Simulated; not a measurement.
Run report: C3H6S, single-point calculation

- system: C3H6S, SMILES CS.C#C
- method: RKS BLYP-D4/def2-TZVPPD

The geometry is a complex of two molecules. The geometry comes from this level: PBE0-D4/def2-TZVP.

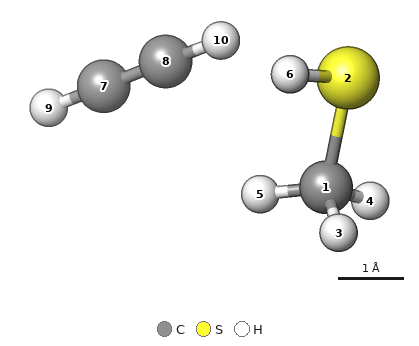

Figure 1. The structure (ball-and-stick view, seen at a tilt; atoms are numbered from 1 in the order of the input). Bond lengths as drawn: C–C 1.20 Å, C–H 1.06 to 1.09 Å, C–S 1.81 Å and H–S 1.34 Å.

**Input**
```yaml
crystal:
  periodic: [false, false, false]
  atoms:
    - {symbol: C, position_ang: [-0.172808, -0.119178, -1.672882]}
    - {symbol: S, position_ang: [-0.740055, 1.539021, -1.233199]}
    - {symbol: H, position_ang: [0.401828, -0.106067, -2.597656]}
    - {symbol: H, position_ang: [-1.071744, -0.715461, -1.828513]}
    - {symbol: H, position_ang: [0.408204, -0.568566, -0.868011]}
    - {symbol: H, position_ang: [0.471051, 2.103609, -1.105984]}
    - {symbol: C, position_ang: [0.423691, -0.935951, 2.696799]}
    - {symbol: C, position_ang: [-0.073806, -0.130620, 1.962278]}
    - {symbol: H, position_ang: [0.861529, -1.649178, 3.355017]}
    - {symbol: H, position_ang: [-0.507990, 0.582393, 1.292050]}
basis:
  gaussian: {orbitals: "def2-TZVPPD.json"}
hamiltonian: {xc: {name: BLYP}, dispersion: d4}
```

Machine: 4 threads of Intel Xeon, 31 GiB of memory available, shared host.

Run as:
```bash
dft run in.yaml --threads 4 --pin off --events-out ev --progress --plain --max-ram 9574MiB
```

**The program's output**
```
Functional definition: BLYP
  name "BLYP"
  cite "Becke, Phys. Rev. A 38, 3098 (1988) doi:10.1103/PhysRevA.38.3098"
  cite "Lee, Yang & Parr, Phys. Rev. B 37, 785 (1988) doi:10.1103/PhysRevB.37.785"
  parameter beta = 0.0042
  parameter a = 0.04918
  parameter b = 0.132
  parameter c = 0.2533
  parameter d = 0.349
  exchange = b88_x(beta = beta)
  correlation = lyp_c(a = a, b = b, c = c, d = d)
1194 factors; their error is unknown
mean field evaluation 1: about -14028.0205 eV, gradient 7.7e1 eV
mean field evaluation 2: about -14006.2315 eV, gradient 1.1e2 eV
mean field evaluation 4: about -14041.7715 eV, gradient 1.1e1 eV
mean field evaluation 8: about -14042.0676 eV, gradient 3.2e-1 eV
mean field evaluation 16: about -14042.0271 eV, gradient 3.1e-4 eV
mean field -14042.02713683 eV, -516.0349792508 hartree, gradient 7.8e-5 eV, S^2 0.000000; 0 other end points of the search recorded, 0 dependent functions left out
reference -14042.02755789 eV, -516.0349947243 hartree; 20, 20 occupied and 244, 244 virtual orbitals, 1194 factors
Total energy: -14042.34163126 eV, -516.0465367076 hartree
```

**Summary**

- outcome: converged
- total energy: −14042.3416 eV
- mean-field energy: −14042.0276 eV
- dispersion energy: −0.3141 eV
- SCF solution under orbital rotations: stable
- wall time: 2.5 s (CPU time 6.7 s)
- peak memory: 0.49 GiB
